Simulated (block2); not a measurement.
# DMRG/STO-6G run of SiH2O (SMILES O[SiH])

Aim: the vertical ionisation energy of SiH2O at DMRG/STO-6G, from 2 runs. 

The results are computed with block2 0.5.4.

3 further runs of the same task are left out: 1 that didn't finish, 2 set aside as unsound or not needed.

### 1 The structure to begin with

The species is SiH2O (4 atoms), meant as a singlet with charge 0. As SMILES, `O[SiH]`. Geometry: relaxed at GFN2-xTB.

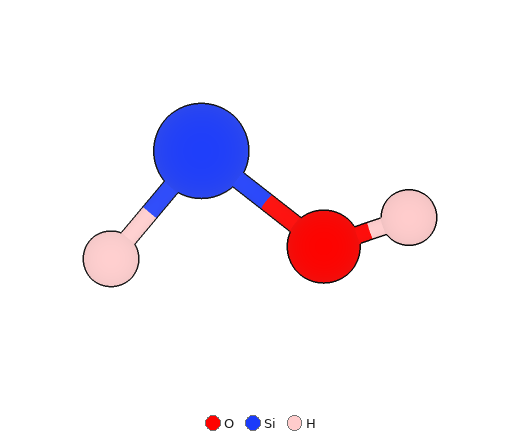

The structure, seen from a chosen angle (oxygen red, silicon blue, hydrogen pink).

### 2 A single-point energy at DMRG/STO-6G

The input, integrals.py:

```python
import numpy as np
from pyscf import ao2mo, cc, dft, gto, lo, mcscf, mp, scf
from pyscf.tools import fcidump

geom = """
O      0.083240    -0.684270     0.232470
Si     0.213460     0.930990    -0.075430
H      0.683970    -1.162460     0.794790
H     -0.980670     0.915740    -0.951830
"""
mol = gto.M(
    atom=geom,
    basis="sto-6g",
    verbose=4,
    max_memory=2000,
)
print("nao                     : %d" % (mol.nao))
mf = scf.RHF(mol)
mf.conv_tol = 1e-10
mf.max_cycle = 200
mf.kernel()
if not mf.converged:
    mf = mf.newton().run(mf.mo_coeff, mf.mo_occ)
print(f"E(SCF)                  : {mf.e_tot:.10f}")
ref = mf
pt = mp.MP2(ref, frozen=6).run()
mycc = cc.CCSD(ref, frozen=6)
mycc.max_cycle = 150
mycc.kernel()
print("E(MP2)                  : %.10f" % (pt.e_tot))
if mycc.converged:
    print("CCSD total energy       : %.10f" % (mycc.e_tot))
    print(f"CCSD(T) total energy    : {mycc.e_tot + mycc.ccsd_t():.10f}")
    print(f"T1 diagnostic           : {mycc.get_t1_diagnostic():.4f}")
ks = dft.RKS(mol, xc="pbe0").set(conv_tol=1e-9, verbose=3).run()
if ks.converged:
    print(f"E(PBE0)                 : {ks.e_tot:.8f}")
ks = dft.RKS(mol, xc="pbe").set(conv_tol=1e-9, verbose=3).run()
if ks.converged:
    print("E(PBE)                  : %.8f" % (ks.e_tot))
ks = dft.RKS(mol, xc="blyp").set(conv_tol=1e-9, verbose=3).run()
if ks.converged:
    print("E(BLYP)                 : %.8f" % (ks.e_tot))
ks = dft.RKS(mol, xc="tpss").set(conv_tol=1e-9, verbose=3).run()
if ks.converged:
    print("E(TPSS)                 : %.8f" % (ks.e_tot))
mo = mf.mo_coeff.copy()
for a, b in ((6, 12), (12, 16)):
    if b - a > 1:
        mo[:, a:b] = lo.Boys(mol, mo[:, a:b]).kernel()
mf.mo_coeff = mo
cas = mcscf.CASCI(mf, 10, 12)
h1, ecore = cas.get_h1eff()
fcidump.from_integrals("FCIDUMP", h1, cas.get_h2eff(), 10, 12, nuc=ecore, ms=0)
ci = mcscf.CASCI(mf, 10, (6, 6))
ci.fix_spin_(ss=0)
ci.fcisolver.conv_tol = 1e-10
ci.fcisolver.max_cycle = 200
ci.kernel()
print("FCI energy              : %.10f" % (ci.e_tot))
```

The input, block.conf:

```
sym c1
orbitals FCIDUMP
nelec 12
spin 0
irrep 1
occ 2 2 2 2 2 2 0 0 0 0
cbias 0.2
schedule
0 25 1E-09 1E-04
3 50 1E-09 1E-04
7 100 1E-09 1E-05
9 100 1E-10 0.0
end
maxiter 15
sweep_tol 1E-07
gaopt default
mem 2g
num_thrds 1
prefix ./tmp
outputlevel 1
onepdm
```

Command:

```sh
python integrals.py && block2main block.conf
```

What it wrote:

```text
$ python integrals.py

[INPUT] verbose = 4
[INPUT] num. atoms = 4
[INPUT] num. electrons = 24
[INPUT] charge = 0
[INPUT] spin (= nelec alpha-beta = 2S) = 0
[INPUT] symmetry False subgroup None
[INPUT] Mole.unit = angstrom
[INPUT] Symbol           X                Y                Z      unit          X                Y                Z       unit  Magmom
[INPUT]  1 O      0.083240000000  -0.684270000000   0.232470000000 AA    0.157300802609  -1.293082895256   0.439304632178 Bohr   0.0
[INPUT]  2 Si     0.213460000000   0.930990000000  -0.075430000000 AA    0.403380938550   1.759316124709  -0.142542041576 Bohr   0.0
[INPUT]  3 H      0.683970000000  -1.162460000000   0.794790000000 AA    1.292515977419  -2.196731030762   1.501935426543 Bohr   0.0
[INPUT]  4 H     -0.980670000000   0.915740000000  -0.951830000000 AA   -1.853197718577   1.730497801309  -1.798698017145 Bohr   0.0

nuclear repulsion = 50.6219284214371
number of shells = 10
number of NR pGTOs = 96
number of NR cGTOs = 16
basis = sto-6g
ecp = {}
CPU time:         1.20
nao                     : 16

******** <class 'pyscf.scf.hf.RHF'> ********
method = RHF
initial guess = minao
damping factor = 0
level_shift factor = 0
DIIS = <class 'pyscf.scf.diis.CDIIS'>
diis_start_cycle = 1
diis_space = 8
diis_damp = 0
SCF conv_tol = 1e-10
SCF conv_tol_grad = None
SCF max_cycles = 200
direct_scf = True
direct_scf_tol = 1e-13
chkfile to save SCF result = tmpe_4hhk16
max_memory 2000 MB (current use 107 MB)
Set gradient conv threshold to 1e-05
Initial guess from minao.
init E= -363.352370881668
  HOMO = -0.165172942845813  LUMO = 0.0832838007783934  gap/eV = 6.76085
cycle= 1 E= -363.488758488385  delta_E= -0.136  |g|= 0.405  |ddm|= 2.35
  HOMO = -0.181548008981245  LUMO = 0.255889401871042  gap/eV = 11.90328
cycle= 2 E= -363.54268179956  delta_E= -0.0539  |g|= 0.159  |ddm|= 0.823
  HOMO = -0.213021486991349  LUMO = 0.25739954524644  gap/eV = 12.80081
cycle= 3 E= -363.551765494065  delta_E= -0.00908  |g|= 0.0209  |ddm|= 0.229
  HOMO = -0.219046883986012  LUMO = 0.253513310798173  gap/eV = 12.85902
cycle= 4 E= -363.552022347338  delta_E= -0.000257  |g|= 0.0034  |ddm|= 0.0547
  HOMO = -0.219049503215182  LUMO = 0.253094682666885  gap/eV = 12.84770
cycle= 5 E= -363.552034875219  delta_E= -1.25e-05  |g|= 0.00123  |ddm|= 0.0114
  HOMO = -0.219025410669976  LUMO = 0.25318944881437  gap/eV = 12.84962
cycle= 6 E= -363.552036705423  delta_E= -1.83e-06  |g|= 0.000234  |ddm|= 0.00498
  HOMO = -0.218995473521511  LUMO = 0.253174501739139  gap/eV = 12.84840
cycle= 7 E= -363.552036776127  delta_E= -7.07e-08  |g|= 2.26e-05  |ddm|= 0.00111
  HOMO = -0.218993438746525  LUMO = 0.253177615116237  gap/eV = 12.84843
cycle= 8 E= -363.552036776507  delta_E= -3.79e-10  |g|= 3.65e-06  |ddm|= 7.1e-05
  HOMO = -0.218993562880753  LUMO = 0.253176975104776  gap/eV = 12.84841
cycle= 9 E= -363.552036776518  delta_E= -1.14e-11  |g|= 7.27e-07  |ddm|= 1.22e-05
  HOMO = -0.218993574005769  LUMO = 0.253176991050406  gap/eV = 12.84842
Extra cycle  E= -363.552036776518  delta_E=    0  |g|= 3.19e-07  |ddm|= 1.55e-06
converged SCF energy = -363.552036776518
E(SCF)                  : -363.5520367765

******** <class 'pyscf.mp.mp2.RMP2'> ********
nocc = 6, nmo = 10
frozen orbitals 6
max_memory 2000 MB (current use 122 MB)
E(RMP2) = -363.623322202433  E_corr = -0.0712854259152289
E(SCS-RMP2) = -363.62893268533  E_corr = -0.0768959088117648
E_corr(same-spin) = -0.00997684879212677
E_corr(oppo-spin) = -0.0613085771231021

******** <class 'pyscf.cc.ccsd.CCSD'> ********
CC2 = 0
CCSD nocc = 6, nmo = 10
frozen orbitals 6
max_cycle = 150
direct = 0
conv_tol = 1e-07
conv_tol_normt = 1e-05
diis_space = 6
diis_start_cycle = 0
diis_start_energy_diff = 1e+09
max_memory 2000 MB (current use 122 MB)
Init t2, MP2 energy = -363.623322203331  E_corr(MP2) -0.0712854268127776
Init E_corr(CCSD) = -0.071285426812826
cycle = 1  E_corr(CCSD) = -0.0814658641526228  dE = -0.0101804373  norm(t1,t2) = 0.0687141
cycle = 2  E_corr(CCSD) = -0.0891540515009639  dE = -0.00768818735  norm(t1,t2) = 0.025769
cycle = 3  E_corr(CCSD) = -0.09039824397011  dE = -0.00124419247  norm(t1,t2) = 0.0144333
cycle = 4  E_corr(CCSD) = -0.0926558149918539  dE = -0.00225757102  norm(t1,t2) = 0.00690739
cycle = 5  E_corr(CCSD) = -0.0924507245619708  dE = 0.00020509043  norm(t1,t2) = 0.0016496
cycle = 6  E_corr(CCSD) = -0.0924680401437374  dE = -1.73155818e-05  norm(t1,t2) = 0.00035325
cycle = 7  E_corr(CCSD) = -0.0924647485755153  dE = 3.29156822e-06  norm(t1,t2) = 0.000114197
cycle = 8  E_corr(CCSD) = -0.0924635293893381  dE = 1.21918618e-06  norm(t1,t2) = 3.36688e-05
cycle = 9  E_corr(CCSD) = -0.0924634719302619  dE = 5.74590762e-08  norm(t1,t2) = 1.17459e-05
cycle = 10  E_corr(CCSD) = -0.0924638260300521  dE = -3.5409979e-07  norm(t1,t2) = 3.92024e-06
cycle = 11  E_corr(CCSD) = -0.092463832697279  dE = -6.66722694e-09  norm(t1,t2) = 1.16282e-06
CCSD converged
E(CCSD) = -363.6445006092152  E_corr = -0.09246383269727901
E(MP2)                  : -363.6233222024
CCSD total energy       : -363.6445006092
CCSD(T) correction = -0.00418741666642766
CCSD(T) total energy    : -363.6486880259
T1 diagnostic           : 0.0251
radial grids:
    Treutler-Ahlrichs [JCP 102, 346 (1995); DOI:10.1063/1.469408] (M4) radial grids

becke partition: Becke, JCP 88, 2547 (1988); DOI:10.1063/1.454033
pruning grids: <function nwchem_prune at 0x7f4e844ab4c0>
grids dens level: 3
symmetrized grids: False
atomic radii adjust function: <function treutler_atomic_radii_adjust at 0x7f4e844ab9c0>
tot grids = 52880
converged SCF energy = -364.26634929336
E(PBE0)                 : -364.26634929
radial grids:
    Treutler-Ahlrichs [JCP 102, 346 (1995); DOI:10.1063/1.469408] (M4) radial grids

becke partition: Becke, JCP 88, 2547 (1988); DOI:10.1063/1.454033
pruning grids: <function nwchem_prune at 0x7f4e844ab4c0>
grids dens level: 3
symmetrized grids: False
atomic radii adjust function: <function treutler_atomic_radii_adjust at 0x7f4e844ab9c0>
tot grids = 52880
converged SCF energy = -364.219533920278
E(PBE)                  : -364.21953392
radial grids:
    Treutler-Ahlrichs [JCP 102, 346 (1995); DOI:10.1063/1.469408] (M4) radial grids

becke partition: Becke, JCP 88, 2547 (1988); DOI:10.1063/1.454033
pruning grids: <function nwchem_prune at 0x7f4e844ab4c0>
grids dens level: 3
symmetrized grids: False
atomic radii adjust function: <function treutler_atomic_radii_adjust at 0x7f4e844ab9c0>
tot grids = 52880
converged SCF energy = -364.414810236518
E(BLYP)                 : -364.41481024
radial grids:
    Treutler-Ahlrichs [JCP 102, 346 (1995); DOI:10.1063/1.469408] (M4) radial grids

becke partition: Becke, JCP 88, 2547 (1988); DOI:10.1063/1.454033
pruning grids: <function nwchem_prune at 0x7f4e844ab4c0>
grids dens level: 3
symmetrized grids: False
atomic radii adjust function: <function treutler_atomic_radii_adjust at 0x7f4e844ab9c0>
tot grids = 52880
converged SCF energy = -364.501123552441
E(TPSS)                 : -364.50112355

******** <class 'pyscf.lo.boys.Boys'> ********
conv_tol = 1e-06
conv_tol_grad = None
max_cycle = 100
max_stepsize = 0.05
max_iters = 20
kf_interval = 5
kf_trust_region = 5
ah_start_tol = 1000000000.0
ah_start_cycle = 1
ah_level_shift = 0
ah_conv_tol = 1e-12
ah_lindep = 1e-14
ah_max_cycle = 40
ah_trust_region = 3
init_guess = atomic
algorithm = ciah
Set conv_tol_grad to 0.000316228
Init f(x)= 18.472694013324  |g|= 11.8475
macro= 1  f(x)= 15.755670597868  delta_f= -2.71702  |g|= 6.1636  3 KF 15 Hx
macro= 2  f(x)= 14.363012662649  delta_f= -1.39266  |g|= 3.94822  3 KF 15 Hx
macro= 3  f(x)= 14.062541379226  delta_f= -0.300471  |g|= 0.920732  3 KF 15 Hx
macro= 4  f(x)= 14.058070569202  delta_f= -0.00447081  |g|= 0.000585861  3 KF 8 Hx
macro= 5  f(x)= 14.058070569197  delta_f= -5.11946e-12  |g|= 4.81729e-05  1 KF 1 Hx
macro X = 5  f(x)= 14.058070569197  |g|= 4.81729e-05  10 intor 13 KF 54 Hx

******** <class 'pyscf.lo.boys.Boys'> ********
conv_tol = 1e-06
conv_tol_grad = None
max_cycle = 100
max_stepsize = 0.05
max_iters = 20
kf_interval = 5
kf_trust_region = 5
ah_start_tol = 1000000000.0
ah_start_cycle = 1
ah_level_shift = 0
ah_conv_tol = 1e-12
ah_lindep = 1e-14
ah_max_cycle = 40
ah_trust_region = 3
init_guess = atomic
algorithm = ciah
Set conv_tol_grad to 0.000316228
Init f(x)= 18.582966424009  |g|= 2.54851
macro= 1  f(x)= 18.334518811358  delta_f= -0.248448  |g|= 2.54851  1 KF 6 Hx
macro= 2  f(x)= 17.916601454389  delta_f= -0.417917  |g|= 1.68424  1 KF 6 Hx
macro= 3  f(x)= 17.826442224921  delta_f= -0.0901592  |g|= 1.20689  1 KF 6 Hx
macro= 4  f(x)= 17.793312833194  delta_f= -0.0331294  |g|= 0.126432  2 KF 6 Hx
macro= 5  f(x)= 17.793249833011  delta_f= -6.30002e-05  |g|= 0.000301388  2 KF 5 Hx
macro= 6  f(x)= 17.793249833011  delta_f= -1.42109e-14  |g|= 1.21756e-05  1 KF 1 Hx
macro X = 6  f(x)= 17.793249833011  |g|= 1.21756e-05  12 intor 8 KF 30 Hx

******** <class 'pyscf.mcscf.casci.CASCI'> ********
CAS (6e+6e, 10o), ncore = 6, nvir = 0
natorb = False
canonicalization = True
sorting_mo_energy = False
max_memory 2000 MB (current use 185 MB)
******** <class 'pyscf.fci.addons.SpinPenaltyFCISolver'> ********
max. cycles = 200
conv_tol = 1e-10
davidson only = True
linear dependence = 1e-12
level shift = 0.001
max iter space = 12
max_memory 2000 MB
nroots = 1
pspace_size = 400
spin = None
Density matrix diagonal elements [1.97605716 1.97503298 1.9923973  1.96838525 1.9683855  1.95627404
 0.05268968 0.05268857 0.0309738  0.02711572]
CASCI converged
CASCI E = -363.649135257246  E(CI) = -35.2525591328623  S^2 = 0.0000000
FCI energy              : -363.6491352572

$ block2main block.conf

********************************** INPUT START **********************************
sym                                                             c1
orbitals                                                   FCIDUMP
nelec                                                           12
spin                                                             0
irrep                                                            1
occ                                            2 2 2 2 2 2 0 0 0 0
cbias                                                          0.2
maxiter                                                         15
sweep_tol                                                    1E-07
gaopt                                                      default
mem                                                             2g
num_thrds                                                        1
prefix                                                       ./tmp
outputlevel                                                      1
onepdm
schedule                  Sweep   0-   2 : Mmps =    25 Noise =    0.0001 DavTol =     1e-09
                          Sweep   3-   6 : Mmps =    50 Noise =    0.0001 DavTol =     1e-09
                          Sweep   7-   8 : Mmps =   100 Noise =     1e-05 DavTol =     1e-09
                          Sweep   9-  14 : Mmps =   100 Noise =         0 DavTol =     1e-10
********************************** INPUT END   **********************************

SPIN ADAPTED - REAL DOMAIN - DOUBLE PREC
qc mpo type =  QCTypes.Conventional
 UseMainStack = 0 MinDiskUsage = 1 MinMemUsage = 0 IBuf = 0 OBuf = 0
 FPCompression: prec = 1.00e-16 chunk = 1024
 IMain = 0 B / 134 MB DMain = 0 B / 687 MB ISeco = 0 B / 57.2 MB DSeco = 0 B / 1.01 GB
 OpenMP = 1 TBB = 0 BLIS = 0 MKL = GNU 2024.0.2 SeqType = Tasked AlignType = None MKLIntLen = 4
 THREADING = 2 layers : Global | Operator BatchedGEMM
 NUMBER : Global = 1 Operator = 1 Quanta = 0 MKL = 1
 COMPLEX = 1 SINGLE-PREC = 1 KSYMM = 0
using gaopt reorder =  [1 8 5 6 7 3 4 2 0 9]
read integral finished 2.862202550999882
integral sym error =            0
MinMPOMemUsage =  False
MPS =  CCRRRRRRRR 0 2 < N=12 S=0 PG=0 >
GS INIT MPS BOND DIMS =       1     3    10    31    30    31    30    31    10     3     1
pre-mpo memory usage =  168 MB
build mpo start ...
build mpo finished ... Tread = 0.000 Twrite = 0.000 T = 0.012
simpl mpo start ...
simpl mpo finished ... Tread = 0.000 Twrite = 0.000 T = 0.037
GS MPO BOND DIMS =      15    22    33    48    67    48    33    22    15     1
build 1pdm mpo 2.976558809999915
build identity mpo 2.9783800049999627
memory usage =  175 MB
para mpo finished 2.979298007999887
env init finished 3.049792950999972

Sweep =    0 | Direction =  forward | Bond dimension =   25 | Noise =  1.00e-04 | Dav threshold =  1.00e-09
Time elapsed =      0.725 | E =    -363.6381989424 | DW = 1.01055e-04

Sweep =    1 | Direction = backward | Bond dimension =   25 | Noise =  1.00e-04 | Dav threshold =  1.00e-09
Time elapsed =      1.175 | E =    -363.6480357870 | DE = -9.84e-03 | DW = 3.95004e-05

Sweep =    2 | Direction =  forward | Bond dimension =   25 | Noise =  1.00e-04 | Dav threshold =  1.00e-09
Time elapsed =      1.541 | E =    -363.6485086932 | DE = -4.73e-04 | DW = 1.04290e-04

Sweep =    3 | Direction = backward | Bond dimension =   50 | Noise =  1.00e-04 | Dav threshold =  1.00e-09
Time elapsed =      2.131 | E =    -363.6489491888 | DE = -4.40e-04 | DW = 5.42303e-06

Sweep =    4 | Direction =  forward | Bond dimension =   50 | Noise =  1.00e-04 | Dav threshold =  1.00e-09
Time elapsed =      2.828 | E =    -363.6490591421 | DE = -1.10e-04 | DW = 1.35637e-05

Sweep =    5 | Direction = backward | Bond dimension =   50 | Noise =  1.00e-04 | Dav threshold =  1.00e-09
Time elapsed =      3.265 | E =    -363.6490917343 | DE = -3.26e-05 | DW = 1.23123e-05

Sweep =    6 | Direction =  forward | Bond dimension =   50 | Noise =  1.00e-04 | Dav threshold =  1.00e-09
Time elapsed =      3.801 | E =    -363.6490932546 | DE = -1.52e-06 | DW = 1.48077e-05

Sweep =    7 | Direction = backward | Bond dimension =  100 | Noise =  1.00e-05 | Dav threshold =  1.00e-09
Time elapsed =      4.430 | E =    -363.6491265679 | DE = -3.33e-05 | DW = 5.04182e-07

Sweep =    8 | Direction =  forward | Bond dimension =  100 | Noise =  1.00e-05 | Dav threshold =  1.00e-09
Time elapsed =      5.257 | E =    -363.6491338255 | DE = -7.26e-06 | DW = 1.48629e-06

Sweep =    9 | Direction = backward | Bond dimension =  100 | Noise =  0.00e+00 | Dav threshold =  1.00e-10
Time elapsed =      6.148 | E =    -363.6491345360 | DE = -7.11e-07 | DW = 1.09306e-06

Sweep =   10 | Direction =  forward | Bond dimension =  100 | Noise =  0.00e+00 | Dav threshold =  1.00e-10
Time elapsed =      7.053 | E =    -363.6491347473 | DE = -2.11e-07 | DW = 1.11378e-06

Sweep =   11 | Direction = backward | Bond dimension =  100 | Noise =  0.00e+00 | Dav threshold =  1.00e-10
Time elapsed =      7.762 | E =    -363.6491347507 | DE = -3.41e-09 | DW = 1.11454e-06

Final canonical form =  CRRRRRRRRR 0
DMRG Energy = -363.649134750675444
npdm string = ['(C+D)0']

Build NPDM MPO | Nsites =    10 | Nmaxops =  2 | SymbolFree = T | Cutoff = 0.00e+00
 Site =     0 /    10 .. L =        4 R =        1 M =            0 Tmid = 0.000 T = 0.000
 Site =     1 /    10 .. L =        4 R =       19 M =           19 Tmid = 0.000 T = 0.000
 Site =     2 /    10 .. L =        4 R =       17 M =           17 Tmid = 0.000 T = 0.000
 Site =     3 /    10 .. L =        4 R =       15 M =           15 Tmid = 0.000 T = 0.000
 Site =     4 /    10 .. L =        4 R =       13 M =           13 Tmid = 0.000 T = 0.000
 Site =     5 /    10 .. L =        4 R =       11 M =           11 Tmid = 0.000 T = 0.000
 Site =     6 /    10 .. L =        4 R =        9 M =            9 Tmid = 0.000 T = 0.000
 Site =     7 /    10 .. L =        4 R =        7 M =            7 Tmid = 0.000 T = 0.000
 Site =     8 /    10 .. L =        4 R =        5 M =            5 Tmid = 0.000 T = 0.000
 Site =     9 /    10 .. L =        1 R =        4 M =            4 Tmid = 0.000 T = 0.000
Ttotal =      0.000

Expectation | Direction =  forward | BRA bond dimension =  100 | KET bond dimension =  100
Time elapsed =      0.158
NPDM Sorting | Nsites =    10 | Nmaxops =  2 | DotSite = 2 | SymbolFree = T | Compressed = T | LowMem = F | Mem = 800 B
Ttotal =      0.000

DMRG OCC =   1.976 1.975 1.992 1.968 1.968 1.956 0.053 0.053 0.031 0.027
```

Wall time 29 s (1 thread of Intel Xeon at 2.50GHz (Skylake/Cascade Lake), shared host); peak memory 0.2 GiB.

(Part 1 of 2 ends here.)
